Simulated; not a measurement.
## C (Fd-3m, 2 atoms in the cell): energy less the reference against strain, fitted and tested on a withheld row

System: C (Fd-3m, 2 atoms in the cell), 2 C in the cell. From the study “C (Fd-3m, 2 atoms in the cell) under biaxial strain in the (111) plane”.

Method: DFT LDA, scalar-relativistic, plane waves, PAW; PAW set soft_1. Settings shared by all rows: cutoff 420 eV. The PAW files were made for PBE; the program adapts parts of them to the functional of the run, but their partial waves stay those of PBE, an approximation that was not tested in this session. Only the zone centre was solved, so an instability at another wavevector cannot show here.

Stress is positive in compression; energies are extrapolated to zero smearing, and E0 is that at rest; the axis is the normal of the plane; the edges not held and the atoms are relaxed in each cell.

Computed values, one withheld:

```
strain (%)  energy less the reference (meV/atom)
        -4                                 80.04
        -3                                 43.93
        -2                                 19.09
        -1                                  4.65
         0                                  0.00
         1                                  4.43
         2                                     ?
         3                                 38.01
         4                                 65.94
```

Q: Fit the rows given and predict the energy less the reference at strain = 2 %.

**Law.** Counted from rest, the energy starts with the square of the strain, and a cubic term holds the first anharmonic part. In symbols, E = c2 x² + c3 x³, x in %, with energy less the reference in meV/atom.

**Fit.** Least squares on 7 rows gives c2 = 4.5593 and c3 = -0.11005.

```csv
strain (%),computed,fit,computed − fit
-4,80.04,79.992,0.048
-3,43.93,44.005,-0.075
-2,19.09,19.118,-0.028
-1,4.65,4.669,-0.019
1,4.43,4.449,-0.019
3,38.01,38.062,-0.052
4,65.94,65.906,0.034
```

The cubic term is negative, so stretching costs less than compression of the same size.

**Prediction.** At strain = 2 % the law predicts 17.357 meV/atom. The computed value is 17.34 meV/atom, 0.017 below the prediction. The row lies between fitted rows, so this is an interpolation. The miss is smaller than the rms residual of the fit, 0.044.

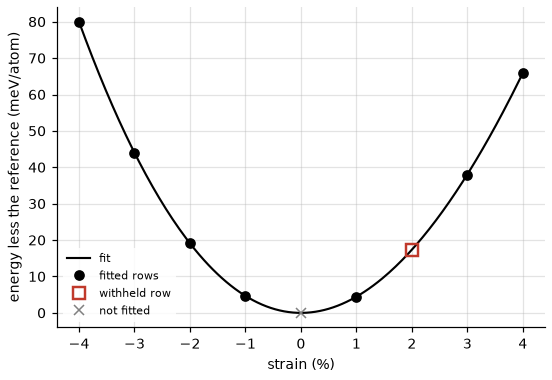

The rows, the fitted law and the withheld row.

Wall times in the study that this comes from, which may hold more runs than are used here (LDA, C, 2 atoms, cutoff 420 eV), all on 4 threads of Arm Neoverse N1, shared host:

| run | k-mesh | runs | wall time |
| --- | --- | --- | --- |
| cell relaxation | 10×10×10 | 1 | 1.1 s |
| cell relaxation | 12×12×12 | 10 | 0.82 to 5 s each |
| DFPT phonons | 12×12×12 | 9 | 9.8 to 13 s each |

[Logs are printed without paths, hosts, clocks, repeated set-up lines and the standing remarks that a program may print on its own settings, such as how far it seeks lower states.]

[Hosts, paths, dates, database ids (printed as entryN), source tags and the programs' standing remarks are cut or masked in the printed files.]
